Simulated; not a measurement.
# YTa26N27: geometry relaxation (part 1 of 3)

The run: geometry relaxation of YTa26N27 (defect cell, 54 atoms in the cell). Method and program: DFT PBE, scalar-relativistic, plane waves, PAW, spin-polarised.

The structure derives from an entry of the Crystallography Open Database.

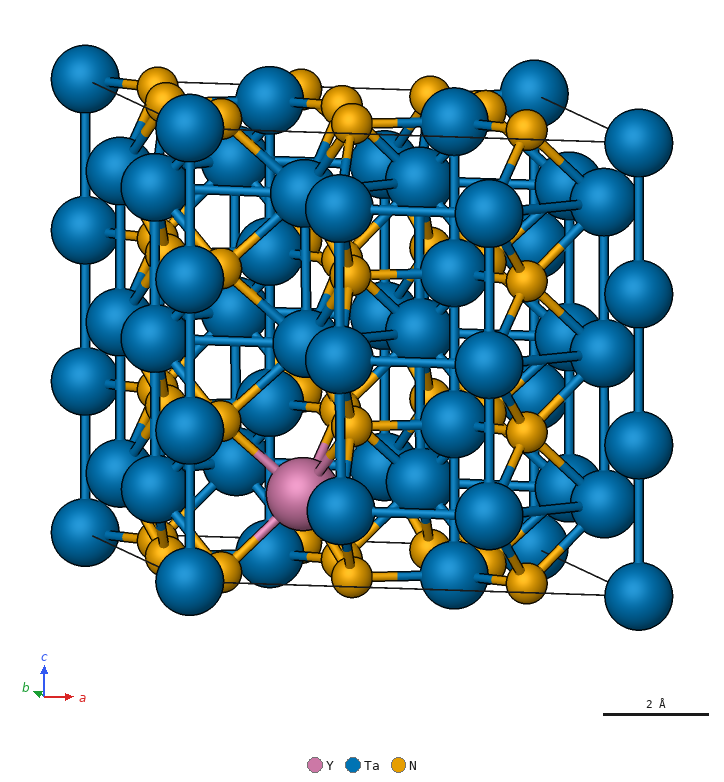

Figure 1. The starting structure (ball-and-stick view of the cell of the calculation, seen slightly off an axis). An atom can appear more than once, as a periodic image.

**Input**
```yaml
crystal:
  lattice:
    - [7.794, 4.499868, 0.0]
    - [-7.794, 4.499868, 0.0]
    - [0.0, 0.0, 8.733]
  atoms:
    - { symbol: "Y", position: [0.3311849749, 0.340208913, 0.166879715], spin: 0.5 }
    - { symbol: Ta, position: [0.3389873691, 0.3358982982, 0.4996461325] }
    - { symbol: Ta, position: [0.3333247624, 0.3344051623, 0.8307396642] }
    - { symbol: Ta, position: [0.666667, 0.0, 0.166667] }
    - { symbol: Ta, position: [0.666667, 0.0, 0.5] }
    - { symbol: Ta, position: [0.666667, 0.0, 0.833333] }
    - { symbol: Ta, position: [0.0, 0.666667, 0.166667] }
    - { symbol: Ta, position: [0.0, 0.666667, 0.5] }
    - { symbol: Ta, position: [0.0, 0.666667, 0.833333] }
    - { symbol: Ta, position: [0.3384754244, 1.0067398834, 0.1663047818] }
    - { symbol: Ta, position: [0.333333, 1.0, 0.5] }
    - { symbol: Ta, position: [0.333333, 1.0, 0.833333] }
    - { symbol: Ta, position: [0.6700568186, 0.6735652163, 0.1688713767] }
    - { symbol: Ta, position: [0.666667, 0.666667, 0.5] }
    - { symbol: Ta, position: [0.666667, 0.666667, 0.833333] }
    - { symbol: Ta, position: [0.0013214533, 0.335530044, 0.1675120594] }
    - { symbol: Ta, position: [0.0, 0.333333, 0.5] }
    - { symbol: Ta, position: [0.0, 0.333333, 0.833333] }
    - { symbol: Ta, position: [0.0, 0.0, 0.0] }
    - { symbol: Ta, position: [0.0, 0.0, 0.333333] }
    - { symbol: Ta, position: [0.0, 0.0, 0.666667] }
    - { symbol: Ta, position: [0.333333, 0.666667, 0.0] }
    - { symbol: Ta, position: [0.333333, 0.666667, 0.333333] }
    - { symbol: Ta, position: [0.333333, 0.666667, 0.666667] }
    - { symbol: Ta, position: [0.666667, 0.333333, 0.0] }
    - { symbol: Ta, position: [0.666667, 0.333333, 0.333333] }
    - { symbol: Ta, position: [0.666667, 0.333333, 0.666667] }
    - { symbol: "N", position: [0.13095, 0.86905, 0.0] }
    - { symbol: "N", position: [0.13095, 0.86905, 0.333333] }
    - { symbol: "N", position: [0.13095, 0.86905, 0.666667] }
    - { symbol: "N", position: [0.4639870341, 0.5383309112, 0.0059604244], spin: 0.5 }
    - { symbol: "N", position: [0.4596402093, 0.5341508864, 0.335678417], spin: 0.5 }
    - { symbol: "N", position: [0.464283, 0.535717, 0.666667] }
    - { symbol: "N", position: [0.797617, 0.202383, 0.0] }
    - { symbol: "N", position: [0.797617, 0.202383, 0.333333] }
    - { symbol: "N", position: [0.797617, 0.202383, 0.666667] }
    - { symbol: "N", position: [0.409272643, 0.2054015783, 0.0006746507], spin: 0.5 }
    - { symbol: "N", position: [0.4095029235, 0.2075704879, 0.3330864967], spin: 0.5 }
    - { symbol: "N", position: [0.404767, 0.202383, 0.666667] }
    - { symbol: "N", position: [0.7381, 0.86905, 0.0] }
    - { symbol: "N", position: [0.7381, 0.86905, 0.333333] }
    - { symbol: "N", position: [0.7381, 0.86905, 0.666667] }
    - { symbol: "N", position: [0.071433, 0.535717, 0.0] }
    - { symbol: "N", position: [0.071433, 0.535717, 0.333333] }
    - { symbol: "N", position: [0.071433, 0.535717, 0.666667] }
    - { symbol: "N", position: [0.1308443824, 0.2610106555, -0.0034776626], spin: 0.5 }
    - { symbol: "N", position: [0.1310787161, 0.2693637786, 0.3289751477], spin: 0.5 }
    - { symbol: "N", position: [0.13095, 0.2619, 0.666667] }
    - { symbol: "N", position: [0.464283, 0.928567, 0.0] }
    - { symbol: "N", position: [0.464283, 0.928567, 0.333333] }
    - { symbol: "N", position: [0.464283, 0.928567, 0.666667] }
    - { symbol: "N", position: [0.797617, 0.595233, 0.0] }
    - { symbol: "N", position: [0.797617, 0.595233, 0.333333] }
    - { symbol: "N", position: [0.797617, 0.595233, 0.666667] }
magnetization:
  spin_polarized: true
basis:
  ecutwfc: 420
  fft_grid_basis: typed
kpoints:
  mp_grid: { grid: [3, 3, 2] }
hamiltonian:
  xc: pbe
  pseudopotentials: { kind: paw }
scf:
  occupations: { method: gaussian, width: 0.05 }
output:
  forces: true
  stress: false
  eigenvalues: false
  bader: false
  write_density: false
  volumetric_format: npy
  populations: true
relax:
  adjacent_minimum: "off"
  max_steps: 30
  f_tol: 0.05
```

Hardware: 8 threads of Arm Neoverse V2, 24 GiB of memory available, shared host.

Launched with:
```bash
dft run input.yaml --threads 8 --pin off --max-ram 16384MiB --backend cpu --events-out ev --progress --plain --runs-dir out
```

**The program's output**
```
settings of this run that can trade accuracy for cost: output.eigenvalues: false. Do not mix this run's numbers with those of runs without the same settings; the input reference describes each key
Engine: dft, aarch64-unknown-linux-gnu
Pseudopotentials: kind: paw
Pseudopotential: Y, paw, valence charge 11, recommended cutoff 420 eV (normal), Y.paw
Pseudopotential: Ta, paw, valence charge 13, recommended cutoff 420 eV (normal), Ta.paw
Pseudopotential: N, paw, valence charge 5, recommended cutoff 420 eV (normal), N.paw
Functional definition: PBE
  parameter kappa = 0.804
  parameter beta = 0.06672455060314922
  exchange = pbe_x(kappa = kappa, mu = beta*pi^2/3)
  correlation = pbe_c(beta = beta)
Crystal: 54 atoms, lattice volume = 612.567 Å³
Basis set: ecut = 420 eV, 11897 PW (Γ), exchange–correlation on 128×128×120 points (8 copies of the dense FFT grid, shifted against one another)
Bands: 298, of which v1, the nominal top of the filled ones, is band 242 counted from 1 (241 counted from 0)
Symmetry: 1 space group operations
Space group: P1 (ITA 1), of the structure as read, at distance tolerance 8.5e-5 Å
Magnetic group: BNS 1.1 (UNI 1), of the structure as read, at distance tolerance 8.5e-5 Å
k-points: 10 of 18 (time reversal used)
Non-local potential: Y, projectors of the file, l = 0: 3, l = 1: 2, l = 2: 2, l = 3: 1
Non-local potential: Ta, projectors of the file, l = 0: 3, l = 1: 2, l = 2: 2, l = 3: 1
Non-local potential: N, projectors of the file, l = 0: 2, l = 1: 2, l = 2: 1
PAW form: soft (Blöchl's): semilocal exchange-correlation on the pseudo side does not see the compensation charge
PAW one-centre angular grid: Y, 590 points (default); XC on 64 Gauss nodes
PAW one-centre angular grid: Ta, 590 points (default); XC on 64 Gauss nodes
PAW one-centre angular grid: N, 110 points (default); XC on 64 Gauss nodes
Initial density: superposition of atomic densities (chi_scale 0.1, normalization cell, long waves kept (reshape's long-wave potential 0.02 eV rms))
Starting moments: Σ|m| = 3.5 μB on 7 of 54 sites
Initial wavefunctions: pseudopotential atomic-orbital guess
Functional: x = pbe(κ = 0.804, μ = 0.2195149727645171), c = pbe(β = 0.06672455060314922)
SCF iter   1: F=—  HF=-272491.285550 eV  |F-HF|=—  |Δ(HF+E_count)|=         —  Δρ=3.54e-2 (↑3.41e-2 ↓3.54e-2)  dr2=3.60e1  dr2_m=5.30e-1  M=0.360 μB ∫|m|=0.925 μB  β_m=0.30  ethr=3.10e-3  ⟨swp⟩=5.8  Hψ=22508  notcnv=0  defer=60
Mixer restart at iter 1: flushing history
preconditioner: auto → Kerker (q_TF=auto, 2.623 Å⁻¹)  [metal: Δε(μ)=0.046 eV  Ē_g=10.168 eV  σ=0.050 eV  W_gap=0.44  n_scr=198 (ndim 8)  ℏωp=24.8 eV  f_vac=0.000  D(μ)=7.93/eV (n_scr^D=28)]
spin=Collinear: Kerker preconditioning applied to the charge; magnetization (m = ρ↑ − ρ↓) channel mixes plain (no charge-response kernel on spin).
SCF iter   2: F=—  HF=-272499.907069 eV  |F-HF|=—  |Δ(HF+E_count)|=    8.62e0  Δρ=2.48e-2 (↑2.16e-2 ↓2.48e-2)  dr2=1.58e1  dr2_m=3.24e-1  M=0.091 μB ∫|m|=0.715 μB  β_m=0.53  ethr=3.10e-3  ⟨swp⟩=2.1  Hψ=8825  notcnv=0  defer=920
preconditioner: auto → Resta (q_TF=auto, 2.623 Å⁻¹)  ε∞=7.2  [insulator: Δε(μ)=0.055 eV  Ē_g=10.002 eV  σ=0.050 eV  W_gap=0.56  n_scr=198 (ndim 8)  ℏωp=24.8 eV  f_vac=0.000  D(μ)=4.73/eV (n_scr^D=20)  ε∞_Penn≈7.2]
spin=Collinear: Resta preconditioning applied to the charge; magnetization (m = ρ↑ − ρ↓) channel mixes plain (no charge-response kernel on spin).
SCF iter   3: F=—  HF=-272516.425682 eV  |F-HF|=—  |Δ(HF+E_count)|=    1.65e1  Δρ=9.04e-3 (↑8.18e-3 ↓9.04e-3)  dr2=1.71e0  dr2_m=4.16e-2  M=0.008 μB ∫|m|=0.291 μB  β_m=0.66  ethr=3.10e-3  ⟨swp⟩=2.9  Hψ=8636  notcnv=0  defer=959
SCF iter   4: F=—  HF=-272517.131240 eV  |F-HF|=—  |Δ(HF+E_count)|=   7.06e-1  Δρ=2.62e-3 (↑2.62e-3 ↓2.28e-3)  dr2=1.18e-1  dr2_m=2.03e-3  M=-0.000 μB ∫|m|=0.090 μB  β_m=0.76  ethr=3.53e-4  ⟨swp⟩=2.7  Hψ=8973  notcnv=0  defer=994
SCF iter   5: F=—  HF=-272517.159937 eV  |F-HF|=—  |Δ(HF+E_count)|=         —  Δρ=7.74e-4 (↑7.74e-4 ↓6.87e-4)  dr2=2.83e-2  dr2_m=1.05e-4  M=-0.001 μB ∫|m|=0.029 μB  β_m=0.76  ethr=2.45e-5  ⟨swp⟩=2.0  Hψ=7832  notcnv=0  defer=994
Mixer restart at iter 5: flushing history
SCF iter   6: F=—  HF=-272517.173012 eV  |F-HF|=—  |Δ(HF+E_count)|=   1.31e-2  Δρ=3.59e-4 (↑3.59e-4 ↓3.37e-4)  dr2=7.31e-3  dr2_m=2.62e-5  M=-0.000 μB ∫|m|=0.015 μB  β_m=0.72  ethr=5.84e-6  ⟨swp⟩=2.0  Hψ=7790  notcnv=0  defer=994
SCF iter   7: F=—  HF=-272517.172886 eV  |F-HF|=—  |Δ(HF+E_count)|=   1.26e-4  Δρ=1.76e-4 (↑1.76e-4 ↓1.65e-4)  dr2=1.23e-3  dr2_m=1.00e-5  M=-0.000 μB ∫|m|=0.009 μB  β_m=0.83  ethr=1.51e-6  ⟨swp⟩=2.0  Hψ=7541  notcnv=0  defer=994
SCF iter   8: F=—  HF=-272517.173024 eV  |F-HF|=—  |Δ(HF+E_count)|=   1.37e-4  Δρ=6.89e-5 (↑6.89e-5 ↓6.33e-5)  dr2=1.65e-4  dr2_m=1.32e-6  M=-0.000 μB ∫|m|=0.003 μB  β_m=0.79  ethr=2.54e-7  ⟨swp⟩=2.0  Hψ=6634  notcnv=0  defer=994
SCF iter   9: F=—  HF=-272517.173062 eV  |F-HF|=—  |Δ(HF+E_count)|=   3.82e-5  Δρ=1.66e-5 (↑1.66e-5 ↓1.58e-5)  dr2=8.90e-6  dr2_m=6.46e-8  M=-0.000 μB ∫|m|=0.001 μB  β_m=0.78  ethr=3.41e-8  ⟨swp⟩=2.0  Hψ=8002  notcnv=0  defer=994
SCF iter  10: F=-272517.173063 eV  HF=-272517.173063 eV  |F-HF|=1.01e-7  |Δ(HF+E_count)|=   7.80e-7  Δρ=4.65e-6 (↑4.65e-6 ↓4.41e-6)  dr2=4.90e-7  dr2_m=1.67e-9  M=0.000 μB ∫|m|=0.000 μB  ethr=1.84e-9  ⟨swp⟩=1.0  Hψ=14585  notcnv=0
WARN: the starting moments were not kept: the SCF closed with an absolute magnetisation of 1.9e-4 μB, where they sum to 3.5 μB in size (7 sites). That is at most 0.1 of that sum. Measured as dr2_m measures the in/out step, that magnetisation stands 4.9e-10 eV from none, at or under the dr2_threshold of 6.3e-5 eV: it is no larger than a step whose dr2_m would equal this threshold. The system may hold no moment; this SCF shows only that its start led to no more than that. To try another start: raise the starting moments (crystal.atoms[].spin, magnetization.per_species, magnetization.initial_magnetization, or on a non-collinear deck that types none of these the spinor_matrix: blocks that start its atoms; where the total moment is fixed, keep their sum and leave initial_magnetization as it is; typed ones take the place of any that the run laid by itself, positive ones on a crystal's lanthanoids without a Hubbard term where scf.initial_density.shell_occupations: [] is typed) or, if the notice of its spin-set hold's release reads "site moments contracting" or "site moments show no strong build", lengthen the hold (scf.mixing.spin_hold: { on: { confirm: 4 } }). Each may lead to a state that holds a moment. A second SCF, from the converged charge density, with the starting moments and any scf.initial_density.shell_occupations laid on it anew, would have followed, and was not run: the deck does not ask for one (magnetization.retry_lost_moments is false, the default). To let it run, set magnetization.retry_lost_moments: true and run the deck again, where that key's refused combinations let it; where memory then withholds it, that run's warning says so.
SCF 1 converged in 10 iterations: F = -272517.173063 eV  dr2 = 4.90e-7
  greatest PAW one-centre occupation: 1.000 electrons in one spin orbital (limit 2), on the Ta atom at site 25 (counted from 0), in its partial waves of l = 0
relax step   1: F+E_penalty+E_count = -272517.17306262 eV  Δ(F+E_penalty+E_count) = +0.000e0 eV  max|allowed force component| = 2.732e0 eV/Å  Δτ_max = 0.0000 Å  (10 SCF iters, dr2 threshold 6.25e-5 eV, accepted)
Initial density: handed on by an earlier stage of this run
Starting moments: Σ|m| = 3.5 μB on 7 of 54 sites; this step starts from the density that it was given
Initial wavefunctions: those handed on with the density
iter 1 solved again at ethr=8.90e-5 eV; its pass at ethr=3.10e-3 eV (dr2=4.31e-1 eV) is discarded
SCF iter   1: F=—  HF=-272517.895917 eV  |F-HF|=—  |Δ(HF+E_count)|=         —  Δρ=5.39e-3 (↑3.97e-3 ↓5.39e-3)  dr2=4.37e-1  dr2_m=3.35e-2  M=0.000 μB ∫|m|=0.120 μB  β_m=0.30  ethr=8.90e-5  ⟨swp⟩=1.3  Hψ=17805  notcnv=0  defer=980
preconditioner: auto → Resta (q_TF=auto, 2.623 Å⁻¹)  ε∞=7.3  [insulator: Δε(μ)=0.108 eV  Ē_g=9.891 eV  σ=0.050 eV  W_gap=0.87  n_scr=198 (ndim 8)  ℏωp=24.8 eV  f_vac=0.000  D(μ)=2.42/eV (n_scr^D=8)  ε∞_Penn≈7.3]
spin=Collinear: Resta preconditioning applied to the charge; magnetization (m = ρ↑ − ρ↓) channel mixes plain (no charge-response kernel on spin).
SCF iter   2: F=—  HF=-272517.974253 eV  |F-HF|=—  |Δ(HF+E_count)|=   7.83e-2  Δρ=3.87e-3 (↑2.85e-3 ↓3.87e-3)  dr2=1.88e-1  dr2_m=1.87e-2  M=-0.000 μB ∫|m|=0.090 μB  β_m=0.61  ethr=8.90e-5  ⟨swp⟩=1.2  Hψ=5964  notcnv=0  defer=980
SCF iter   3: F=—  HF=-272518.050840 eV  |F-HF|=—  |Δ(HF+E_count)|=   7.66e-2  Δρ=7.72e-4 (↑6.85e-4 ↓7.72e-4)  dr2=1.19e-2  dr2_m=7.26e-4  M=-0.000 μB ∫|m|=0.020 μB  β_m=0.65  ethr=3.88e-5  ⟨swp⟩=2.0  Hψ=8760  notcnv=0  defer=980
SCF iter   4: F=—  HF=-272518.049383 eV  |F-HF|=—  |Δ(HF+E_count)|=   1.46e-3  Δρ=1.71e-4 (↑1.71e-4 ↓1.58e-4)  dr2=5.19e-4  dr2_m=6.57e-6  M=-0.000 μB ∫|m|=0.003 μB  β_m=0.74  ethr=2.46e-6  ⟨swp⟩=2.0  Hψ=10282  notcnv=0  defer=980
SCF iter   5: F=—  HF=-272518.049977 eV  |F-HF|=—  |Δ(HF+E_count)|=   5.94e-4  Δρ=5.74e-5 (↑5.74e-5 ↓5.69e-5)  dr2=8.17e-5  dr2_m=5.49e-7  M=-0.000 μB ∫|m|=0.001 μB  β_m=0.79  ethr=1.07e-7  ⟨swp⟩=2.0  Hψ=8631  notcnv=0  defer=980
SCF iter   6: F=—  HF=-272518.050078 eV  |F-HF|=—  |Δ(HF+E_count)|=   1.00e-4  Δρ=1.60e-5 (↑1.58e-5 ↓1.60e-5)  dr2=1.20e-5  dr2_m=3.58e-8  M=-0.000 μB ∫|m|=0.000 μB  β_m=0.89  ethr=1.69e-8  ⟨swp⟩=1.1  Hψ=16323  notcnv=0
SCF iter   7: F=-272518.050074 eV  HF=-272518.050076 eV  |F-HF|=2.43e-6  |Δ(HF+E_count)|=   1.19e-6  Δρ=8.01e-6 (↑7.85e-6 ↓8.01e-6)  dr2=2.78e-6  dr2_m=2.50e-9  M=-0.000 μB ∫|m|=0.000 μB  ethr=2.49e-9  ⟨swp⟩=1.0  Hψ=16322  notcnv=0
the starting moments were not kept: the SCF closed with an absolute magnetisation of 1.1e-4 μB, where they sum to 3.5 μB in size (7 sites). That is at most 0.1 of that sum. Measured as dr2_m measures the in/out step, that magnetisation stands 1.7e-10 eV from none, at or under the dr2_threshold of 1.0e-4 eV: it is no larger than a step whose dr2_m would equal this threshold.
SCF 2 converged in 7 iterations: F = -272518.050074 eV  dr2 = 2.78e-6
  greatest PAW one-centre occupation: 1.000 electrons in one spin orbital (limit 2), on the Ta atom at site 23 (counted from 0), in its partial waves of l = 0
relax step   2: F+E_penalty+E_count = -272518.05007402 eV  Δ(F+E_penalty+E_count) = -8.770e-1 eV  max|allowed force component| = 7.405e-1 eV/Å  Δτ_max = 0.1523 Å  (7 SCF iters, dr2 threshold 1.00e-4 eV, accepted)
SCF iter   1: F=—  HF=-272518.266669 eV  |F-HF|=—  |Δ(HF+E_count)|=         —  Δρ=2.07e-3 (↑2.01e-3 ↓2.07e-3)  dr2=1.66e-1  dr2_m=1.91e-3  M=0.000 μB ∫|m|=0.027 μB  β_m=0.65  ethr=1.53e-4  ⟨swp⟩=4.0  Hψ=10940  notcnv=0  defer=984
preconditioner: auto → Resta (q_TF=auto, 2.623 Å⁻¹)  ε∞=7.3  [insulator: Δε(μ)=0.196 eV  Ē_g=9.895 eV  σ=0.050 eV  W_gap=0.99  n_scr=198 (ndim 8)  ℏωp=24.8 eV  f_vac=0.000  D(μ)=0.22/eV (n_scr^D=0)  ε∞_Penn≈7.3]
spin=Collinear: Resta preconditioning applied to the charge; magnetization (m = ρ↑ − ρ↓) channel mixes plain (no charge-response kernel on spin).
SCF iter   2: F=—  HF=-272518.256376 eV  |F-HF|=—  |Δ(HF+E_count)|=   1.03e-2  Δρ=8.61e-4 (↑8.33e-4 ↓8.61e-4)  dr2=1.85e-2  dr2_m=3.92e-4  M=0.000 μB ∫|m|=0.012 μB  β_m=0.49  ethr=3.43e-5  ⟨swp⟩=2.0  Hψ=7366  notcnv=0  defer=984
SCF iter   3: F=—  HF=-272518.254228 eV  |F-HF|=—  |Δ(HF+E_count)|=   2.15e-3  Δρ=4.82e-4 (↑4.64e-4 ↓4.82e-4)  dr2=3.84e-3  dr2_m=1.48e-4  M=0.000 μB ∫|m|=0.008 μB  β_m=0.65  ethr=3.82e-6  ⟨swp⟩=2.0  Hψ=7328  notcnv=0  defer=984
SCF iter   4: F=—  HF=-272518.253839 eV  |F-HF|=—  |Δ(HF+E_count)|=   3.89e-4  Δρ=1.29e-4 (↑1.28e-4 ↓1.29e-4)  dr2=3.60e-4  dr2_m=9.06e-6  M=0.000 μB ∫|m|=0.003 μB  β_m=0.68  ethr=7.94e-7  ⟨swp⟩=2.0  Hψ=8251  notcnv=0  defer=984
SCF iter   5: F=—  HF=-272518.253811 eV  |F-HF|=—  |Δ(HF+E_count)|=   2.79e-5  Δρ=2.78e-5 (↑2.78e-5 ↓2.72e-5)  dr2=1.94e-5  dr2_m=1.29e-7  M=-0.000 μB ∫|m|=0.000 μB  β_m=0.75  ethr=7.43e-8  ⟨swp⟩=2.0  Hψ=8393  notcnv=0  defer=984
SCF iter   6: F=-272518.253811 eV  HF=-272518.253812 eV  |F-HF|=4.23e-7  |Δ(HF+E_count)|=   5.85e-7  Δρ=6.41e-6 (↑6.41e-6 ↓6.34e-6)  dr2=1.05e-6  dr2_m=3.45e-9  M=-0.000 μB ∫|m|=0.000 μB  ethr=4.00e-9  ⟨swp⟩=2.0  Hψ=16029  notcnv=0
the starting moments were not kept: the SCF closed with an absolute magnetisation of 1.1e-4 μB, where they sum to 3.5 μB in size (7 sites). That is at most 0.1 of that sum. Measured as dr2_m measures the in/out step, that magnetisation stands 2.0e-10 eV from none, at or under the dr2_threshold of 3.4e-5 eV: it is no larger than a step whose dr2_m would equal this threshold.
SCF 3 converged in 6 iterations: F = -272518.253811 eV  dr2 = 1.05e-6
  greatest PAW one-centre occupation: 1.000 electrons in one spin orbital (limit 2), on the Ta atom at site 26 (counted from 0), in its partial waves of l = 0
```

The run behind this (54 atoms in its input) needed 5.2 min of wall time on 8 threads of Arm Neoverse V2. The machine was shared with other jobs. The program was a development build.
